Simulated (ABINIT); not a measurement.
## BaS (Fm-3m): G0W0 in ABINIT against the plane-wave cutoff

Aim: move the plane-wave cutoff of a G0W0 run on BaS (Fm-3m) over a wide range.

Calculated with ABINIT 10.8.3; LDA and many-body steps on it, plane waves.

**1. The starting structure**

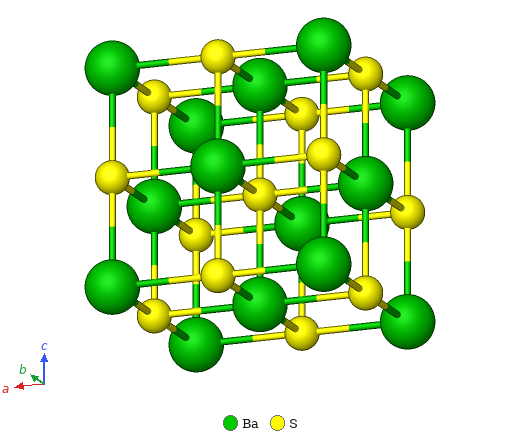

The starting structure, seen from a free direction (barium green, sulfur yellow). This picture shows the conventional cell, with its axes. Some periodic images of atoms are drawn too.

The cell and positions come from the Crystallography Open Database and are kept as given unless a step says otherwise. Spin-orbit coupling is left out unless a step names it.

**2. Empty states on the mesh, 4×4×4 mesh, 121 bands**

This step: ABINIT 10.8.3; DFT, LDA, plane waves, norm-conserving pseudopotentials.

The sums over transitions need many empty states on a uniform mesh; this step solves for them.

run.abi

```
acell 3*1.0 Angstrom
rprim 
  0.000000000000 3.193750000000 3.193750000000
  3.193750000000 0.000000000000 3.193750000000
  3.193750000000 3.193750000000 0.000000000000
ntypat 2
znucl 56 16
natom 2
typat 1 2
xred 
  0.000000000000 0.000000000000 0.000000000000
  0.500000000000 0.500000000000 0.500000000000
pp_dirpath "pseudos"
pseudos "Ba.upf, S.upf"
ecut 21
ngkpt 4 4 4
nshiftk 1
shiftk 0 0 0
kptopt 1
chksymbreak 0
irdden 1
istwfk *1
nband 121
prtvol 0
optdriver 6
gwr_task "HDIAGO"
paral_kgb 0
occopt 1
indata_prefix "in"
outdata_prefix "out"
tmpdata_prefix "tmp"
```

Launch:

```
OMP_NUM_THREADS=1 mpirun -n 4 abinit run.abi > log
```

Numbers of over 12 decimals in the logs are rounded to 6 here.

What it wrote:

```text
.Version 10.8.3 of ABINIT. v10.8.2 released Aug 2026.

 Symmetries : space group Fm -3 m (#225); Bravais cF (face-center cubic)
[... echo of the input left out ...]
== DATASET  1 ==================================================================
-   mpi_nproc: 4, omp_nthreads: 1 (-1 if OMP is not activated)

--- !DatasetInfo
iteration_state: {dtset: 1, }
dimensions: {natom: 2, nkpt: 8, mband: 121, nsppol: 1, nspinor: 1, nspden: 1, mpw: 2085, }
cutoff_energies: {ecut:  21.0, pawecutdg:  -1.0, }
[...]
Indirect band gap semiconductor
 Fundamental gap:     1.948 (eV)
   VBM:     3.496 (eV) at k: [ 0.0000E+00,  0.0000E+00,  0.0000E+00]
   CBM:     5.444 (eV) at k: [ 5.0000E-01,  5.0000E-01,  0.0000E+00]
 Direct gap:         2.079 (eV) at k: [ 5.0000E-01,  5.0000E-01,  0.0000E+00]

== END DATASET(S) ==============================================================
================================================================================

 -outvars: echo values of variables after computation  --------
           etotal      0.0000000000E+00
            nband         121
             nkpt           8
          spgroup         225
 [... the other variables as echoed above ...]

 Calculation completed.
```

Elapsed: 14 s, on 4 MPI ranks of Arm Neoverse V2, shared host; peak memory 1.1 GiB.

This step gave:

- gap: 1.948 eV
- k of the valence top: 0, 0, 0
- k of the conduction bottom: 0.5, 0.5, 0
- least direct gap: 2.079 eV
- k points computed: 8
- lowest point of the top converged band, above the valence top: 70.2807 eV

On this mesh the gap is 1.948 eV.

The density comes from a self-consistent run that is not shown.

**3. Empty states on the mesh, 4×4×4 mesh, 42 bands**

Edit run.abi of step 2 so:

```diff
@@ -14,3 +14,3 @@
 pseudos "Ba.upf, S.upf"
-ecut 21
+ecut 13
 ngkpt 4 4 4
@@ -22,3 +22,3 @@
 istwfk *1
-nband 121
+nband 42
 prtvol 0
```

What it wrote:

```text
[banner, memory and clock lines left out]
.Version 10.8.3 of ABINIT. v10.8.2 released Aug 2026.

 Symmetries : space group Fm -3 m (#225); Bravais cF (face-center cubic)
[... echo of the input left out ...]
== DATASET  1 ==================================================================
-   mpi_nproc: 4, omp_nthreads: 1 (-1 if OMP is not activated)

--- !DatasetInfo
iteration_state: {dtset: 1, }
dimensions: {natom: 2, nkpt: 8, mband: 42, nsppol: 1, nspinor: 1, nspden: 1, mpw: 992, }
cutoff_energies: {ecut:  13.0, pawecutdg:  -1.0, }
[...]
Integrated=    1.6000E+01

 === KS gaps after direct diagonalization ===
 Indirect band gap semiconductor
 Fundamental gap:     1.948 (eV)
   VBM:     3.502 (eV) at k: [ 0.0000E+00,  0.0000E+00,  0.0000E+00]
   CBM:     5.449 (eV) at k: [ 5.0000E-01,  5.0000E-01,  0.0000E+00]
 Direct gap:         2.077 (eV) at k: [ 5.0000E-01,  5.0000E-01,  0.0000E+00]

== END DATASET(S) ==============================================================

 -outvars: echo values of variables after computation  --------
           etotal      0.0000000000E+00
            nband          42
             nkpt           8
          spgroup         225
 [... the other variables as echoed above ...]

 Calculation completed.
```

The job ended after 3.6 s (4 MPI ranks; peak memory 0.38 GiB).

This step gave:

- gap: 1.948 eV
- k of the valence top: 0, 0, 0
- k of the conduction bottom: 0.5, 0.5, 0
- least direct gap: 2.077 eV
- k points computed: 8
- lowest point of the top converged band, above the valence top: 25.16 eV

On this mesh the gap is 1.948 eV.

**4. Empty states on the mesh, 4×4×4 mesh, 38 bands**

Edit run.abi of step 3 so:

```diff
@@ -14,3 +14,3 @@
 pseudos "Ba.upf, S.upf"
-ecut 13
+ecut 17
 ngkpt 4 4 4
@@ -20,10 +20,10 @@
 chksymbreak 0
+iscf -2
 irdden 1
 istwfk *1
-nband 42
+nband 38
+nbdbuf 4
+tolwfr 1e-09
+nstep 60
 prtvol 0
-optdriver 6
-gwr_task "HDIAGO"
-paral_kgb 0
-occopt 1
 indata_prefix "in"
```

What it wrote:

```text
.Version 10.8.3 of ABINIT. v10.8.2 released Aug 2026.

 Symmetries : space group Fm -3 m (#225); Bravais cF (face-center cubic)
[... echo of the input left out ...]
== DATASET  1 ==================================================================
-   mpi_nproc: 4, omp_nthreads: 1 (-1 if OMP is not activated)

--- !DatasetInfo
iteration_state: {dtset: 1, }
dimensions: {natom: 2, nkpt: 8, mband: 38, nsppol: 1, nspinor: 1, nspden: 1, mpw: 1480, }
cutoff_energies: {ecut:  17.0, pawecutdg:  -1.0, }
[...]
0.67176    0.67176    0.73395    0.73395    0.73395    0.80940    0.80940    0.84753
   0.84753    0.84753    0.86341    0.86341    0.86341    0.92594    0.93258    0.93258
   1.04512    1.04512    1.04512    1.14714    1.17722    1.17722
 prteigrs : prtvol=0 or 1, do not print more k-points.

== END DATASET(S) ==============================================================
================================================================================

 -outvars: echo values of variables after computation  --------
            nband          38
             nkpt           8
          spgroup         225
 [... the other variables as echoed above ...]

 Calculation completed.
```

The job ended after 3 s (4 MPI ranks; peak memory 0.07 GiB; 12 s of CPU time).

Numbers from this step:

```yaml
gap: 1.948 eV
k_of_the_valence_top: 0, 0, 0
k_of_the_conduction_bottom: 0.5, 0.5, 0
least_direct_gap: 2.079 eV
k_points_computed: 8
lowest_point_of_the_top_converged_band_above_the_valence_top: 24.94 eV
```

On this mesh the gap is 1.948 eV.

**5. Empty states on the mesh, 4×4×4 mesh, 38 bands**

Edit run.abi of step 4 so:

```diff
@@ -14,3 +14,3 @@
 pseudos "Ba.upf, S.upf"
-ecut 17
+ecut 26
 ngkpt 4 4 4
```

What it wrote:

```text
.Version 10.8.3 of ABINIT. v10.8.2 released Aug 2026.

 Symmetries : space group Fm -3 m (#225); Bravais cF (face-center cubic)
[... echo of the input left out ...]
== DATASET  1 ==================================================================
-   mpi_nproc: 4, omp_nthreads: 1 (-1 if OMP is not activated)

--- !DatasetInfo
iteration_state: {dtset: 1, }
dimensions: {natom: 2, nkpt: 8, mband: 38, nsppol: 1, nspinor: 1, nspden: 1, mpw: 2788, }
cutoff_energies: {ecut:  26.0, pawecutdg:  -1.0, }
[...]
0.67069    0.67069    0.73392    0.73392    0.73392    0.80748    0.80748    0.84745
   0.84745    0.84745    0.86338    0.86338    0.86338    0.92591    0.93147    0.93147
   1.04180    1.04180    1.04180    1.14709    1.17716    1.17717
 prteigrs : prtvol=0 or 1, do not print more k-points.

== END DATASET(S) ==============================================================
================================================================================

 -outvars: echo values of variables after computation  --------
            nband          38
             nkpt           8
          spgroup         225
 [... the other variables as echoed above ...]

 Calculation completed.
```

Elapsed: 5.1 s, on 4 MPI ranks; peak memory 0.26 GiB.

This step gave:

```
gap                                                           : 1.948 eV
k of the valence top                                          : 0, 0, 0
k of the conduction bottom                                    : 0.5, 0.5, 0
least direct gap                                              : 2.079 eV
k points computed                                             : 8
lowest point of the top converged band, above the valence top : 24.85 eV
```

On this mesh the gap is 1.948 eV.

**6. Screening, 4×4×4 mesh, 34 bands, screening to 106.1 eV**

The RPA dielectric matrix is built and inverted for each q.

This step: RPA screening on LDA, plane waves, norm-conserving pseudopotentials.

Edit run.abi of step 5 so:

```diff
@@ -14,3 +14,3 @@
 pseudos "Ba.upf, S.upf"
-ecut 26
+ecut 13
 ngkpt 4 4 4
@@ -20,10 +20,11 @@
 chksymbreak 0
-iscf -2
-irdden 1
 istwfk *1
-nband 38
-nbdbuf 4
-tolwfr 1e-09
-nstep 60
-prtvol 0
+occopt 1
+irdwfk 1
+optdriver 3
+nband 34
+ecuteps 3.9
+inclvkb 2
+awtr 1
+symchi 1
 indata_prefix "in"
```

What it wrote:

```text
.Version 10.8.3 of ABINIT. v10.8.2 released Aug 2026.

 Symmetries : space group Fm -3 m (#225); Bravais cF (face-center cubic)
[... echo of the input left out ...]
== DATASET  1 ==================================================================
-   mpi_nproc: 4, omp_nthreads: 1 (-1 if OMP is not activated)

--- !DatasetInfo
iteration_state: {dtset: 1, }
dimensions: {natom: 2, nkpt: 8, mband: 34, nsppol: 1, nspinor: 1, nspden: 1, mpw: 992, }
cutoff_energies: {ecut:  13.0, pawecutdg:  -1.0, }
electrons: {nelect:   1.60000000E+01, charge:   0.00000000E+00, occopt:   1.00000000E+00, tsmear:   1.00000000E-02, }

 SCREENING: Calculation of the susceptibility and dielectric matrices

 Based on a program developped by R.W. Godby, V. Olevano, G. Onida, and L. Reining.
 Incorporated in ABINIT by V. Olevano, G.-M. Rignanese, and M. Torrent.
.Using double precision arithmetic ; gwpc =  8

[... cell and pseudopotentials left out ...]
--------------------------------------------------------------------------------

 ==== K-mesh for the wavefunctions ====
 Number of points in the irreducible wedge :     8
[... list of points left out ...]
 Together with 48 symmetry operations and time-reversal symmetry
 yields    64 points in the full Brillouin Zone.

 ==== Q-mesh for the screening function ====
 Number of points in the irreducible wedge :     8
[... list of points left out ...]
 Together with 48 symmetry operations and time-reversal symmetry
 yields    64 points in the full Brillouin Zone.

 setmesh: FFT mesh size selected  =    24x   24x   24
          total number of points  =        13824

 vcoul_init : cutoff-mode = AUXILIARY_FUNCTION
 q-points for optical limit:   1
     1)      0.000010    0.000020    0.000030

- screening: taking advantage of time-reversal symmetry
- Maximum band index for partially occupied states nbvw = 8
- Remaining bands to be divided among processors   nbcw = 26
- Number of bands treated by each node ~6

 Number of electrons calculated from density =   16.0000; Expected =   16.0000
 average of density, n =  0.036391
 r_s =    1.8720
 omega_plasma =   18.4014 [eV]

 calculating chi0 at frequencies [eV] :
  1    0.000000E+00    0.000000E+00
  2    0.000000E+00    1.840140E+01

--------------------------------------------------------------------------------
  q-point number  1        q = ( 0.000000, 0.000000, 0.000000) [r.l.u.]
--------------------------------------------------------------------------------
[... chi0 elements left out ...]
 For q-point:  0.000010 0.000020 0.000030
  dielectric constant =   5.1190
  dielectric constant without local fields =   6.0125

  Average fulfillment of the sum rule on Im[epsilon] for q-point    1 :     52.44  [%]
[... wings left out ...]
  q-point number  2        q = ( 0.250000, 0.000000, 0.000000) [r.l.u.]
--------------------------------------------------------------------------------
[... chi0 elements left out ...]
  Average fulfillment of the sum rule on Im[epsilon] for q-point    2 :     80.69  [%]

 [... 6 further q-points ...]
```

The job ended after 4.2 s (4 MPI ranks; peak memory 0.38 GiB).

This step gave:

```yaml
eps_infinity_with_local_fields_on_this_mesh_along_the_program_s_q_direction: 5.119
the_same_without_local_fields: 6.013
plasma_frequency: 18.40 eV
plane_waves_in_the_screening_matrix: 169
```

Local fields lower ε∞ by 15 %.

**7. 13 Ha**

This step: G0W0 on LDA, plane waves, norm-conserving pseudopotentials.

Edit run.abi of step 6 so:

```diff
@@ -23,8 +23,17 @@
 irdwfk 1
-optdriver 3
+optdriver 4
 nband 34
+gwcalctyp 0
+ecutsigx 13
+symsigma 1
+nkptgw 2
+kptgw 
+  0.0000000000 0.0000000000 0.0000000000
+  0.5000000000 0.5000000000 0.0000000000
+bdgw 
+  6 12
+  7 10
 ecuteps 3.9
-inclvkb 2
-awtr 1
-symchi 1
+irdscr 1
+ppmodel 1
 indata_prefix "in"
```

What it wrote:

```text
.Version 10.8.3 of ABINIT. v10.8.2 released Aug 2026.

 Symmetries : space group Fm -3 m (#225); Bravais cF (face-center cubic)
[... echo of the input left out ...]
== DATASET  1 ==================================================================
-   mpi_nproc: 4, omp_nthreads: 1 (-1 if OMP is not activated)

--- !DatasetInfo
iteration_state: {dtset: 1, }
dimensions: {natom: 2, nkpt: 8, mband: 34, nsppol: 1, nspinor: 1, nspden: 1, mpw: 992, }
cutoff_energies: {ecut:  13.0, pawecutdg:  -1.0, }
electrons: {nelect:   1.60000000E+01, charge:   0.00000000E+00, occopt:   1.00000000E+00, tsmear:   1.00000000E-02, }

 SIGMA: Calculation of the GW corrections

 Based on a program developped by R.W. Godby, V. Olevano, G. Onida, and L. Reining.
 Incorporated in ABINIT by V. Olevano, G.-M. Rignanese, and M. Torrent.
.Using double precision arithmetic ; gwpc =  8

[... cell and pseudopotentials left out ...]
--------------------------------------------------------------------------------

 ==== K-mesh for the wavefunctions ====
 Number of points in the irreducible wedge :     8
[... list of points left out ...]
 Together with 48 symmetry operations and time-reversal symmetry
 yields    64 points in the full Brillouin Zone.

 ==== Q-mesh for screening function ====
 Number of points in the irreducible wedge :     8
[... list of points left out ...]
 Together with 48 symmetry operations and time-reversal symmetry
 yields    64 points in the full Brillouin Zone.

 vcoul_init : cutoff-mode = AUXILIARY_FUNCTION
 q-points for optical limit:   1
     1)      0.000010    0.000020    0.000030
 setmesh: FFT mesh size selected  =    27x   27x   27
          total number of points  =        19683

 Number of electrons calculated from density =   16.0000; Expected =   16.0000
 average of density, n =  0.036391
 r_s =    1.8720
 omega_plasma =   18.4014 [eV]

 === KS Band Gaps ===
  >>>> For spin  1
   Minimum direct gap =   2.0775 [eV], located at k-point      :   0.5000  0.5000  0.0000
   Fundamental gap    =   1.9480 [eV], Top of valence bands at :   0.0000  0.0000  0.0000
                                       Bottom of conduction at :   0.5000  0.5000  0.0000
 SIGMA fundamental parameters:
 PLASMON POLE MODEL  1
 number of plane-waves for SigmaX                  941
 number of plane-waves for SigmaC and W            169
 number of plane-waves for wavefunctions           941
 number of bands                                    34
 number of independent spin polarizations            1
 number of spinorial components                      1
 number of k-points in IBZ                           8
 number of q-points in IBZ                           8
 number of symmetry operations                      48
 number of k-points in BZ                           64
 number of q-points in BZ                           64
 number of frequencies for dSigma/dE                 9
 frequency step for dSigma/dE [eV]                0.25
 number of omega for Sigma on real axis              0
 max omega for Sigma on real axis  [eV]           0.00
 zcut for avoiding poles [eV]                     0.10

 EPSILON^-1 parameters (SCR file):
 dimension of the eps^-1 matrix on file            169
 dimension of the eps^-1 matrix used               169
 number of plane-waves for wavefunctions           941
 number of bands                                    34
 number of q-points in IBZ                           8
 number of frequencies                               2
 number of real frequencies                          1
 number of imag frequencies                          1

 matrix elements of self-energy operator (all in [eV])

 Perturbative Calculation

--- !SelfEnergy_ee
iteration_state: {dtset: 1, }
kpoint     : [   0.000,    0.000,    0.000, ]
spin       : 1
KS_gap     :    3.337
QP_gap     :    4.702
Delta_QP_KS:    1.365
data: !SigmaeeData |
     Band     E0 <VxcDFT>   SigX SigC(E0)      Z dSigC/dE  Sig(E)    E-E0       E
        6   3.502 -12.509 -15.650   2.598   0.770  -0.298 -12.928  -0.418   3.083
        7   3.502 -12.509 -15.650   2.598   0.770  -0.298 -12.928  -0.418   3.083
        8   3.502 -12.509 -15.650   2.598   0.770  -0.298 -12.928  -0.418   3.083
        9   6.838  -8.443  -4.096  -3.197   0.823  -0.215  -7.496   0.947   7.785
       10   7.248  -9.201  -4.492  -3.193   0.825  -0.212  -7.950   1.251   8.499
       11   7.248  -9.201  -4.492  -3.193   0.825  -0.212  -7.950   1.251   8.499
       12   7.248  -9.201  -4.492  -3.193   0.825  -0.212  -7.950   1.251   8.499

--- !SelfEnergy_ee
iteration_state: {dtset: 1, }
kpoint     : [   0.500,    0.500,    0.000, ]
spin       : 1
KS_gap     :    2.077
QP_gap     :    3.502
Delta_QP_KS:    1.424
data: !SigmaeeData |
     Band     E0 <VxcDFT>   SigX SigC(E0)      Z dSigC/dE  Sig(E)    E-E0       E
        7   3.372 -12.448 -15.644   2.628   0.770  -0.298 -12.885  -0.437   2.935
        8   3.372 -12.448 -15.644   2.628   0.770  -0.298 -12.885  -0.437   2.935
        9   5.449  -8.313  -4.178  -2.942   0.827  -0.209  -7.326   0.987   6.436
       10   9.370 -10.054  -4.964  -3.395   0.818  -0.223  -8.668   1.386  10.755

== END DATASET(S) ==============================================================
================================================================================

 -outvars: echo values of variables after computation  --------
           etotal      0.0000000000E+00
            nband          34
             nkpt           8
          spgroup         225
 [... the other variables as echoed above ...]

 Calculation completed.
```

Run time: 3.1 s. Hardware: 4 MPI ranks; peak memory 0.28 GiB.

This step gave:

```yaml
g0w0_gap_on_the_points_computed: 3.353 eV
starting_gap_on_the_mesh: 1.948 eV
k_of_the_valence_top: 0, 0, 0
k_of_the_conduction_bottom: 0.5, 0.5, 0
z_at_the_valence_top: 0.77
z_at_the_conduction_bottom: 0.827
least_direct_g0w0_gap_on_the_computed_points: 3.501 eV
```

(Part 1 of 2 ends here.)

[Paths, hosts, dates, memory and timing lines, banners, echoed tables and standing remarks are left out of the program output.]

[Logs are printed without paths, hosts, clocks, repeated set-up lines and the standing remarks that a program may print on its own settings, such as how far it seeks lower states.]

[Runs of the session that timed out or met a known fault of the program may be left out.]

[Hosts, paths, dates, database ids (printed as entryN), source tags and the programs' standing remarks are cut or masked in the printed files.]

[G0W0 gaps are taken among the corrected bands and points alone; a level outside them can change the order at an edge.]

[Where the unnamed code stands beside ABINIT at settings called matched, ABINIT's density can come from a denser mesh and the files from another edition; pairs whose starting gaps differed by over 0.03 eV were left out, so agreement reads better than it is.]
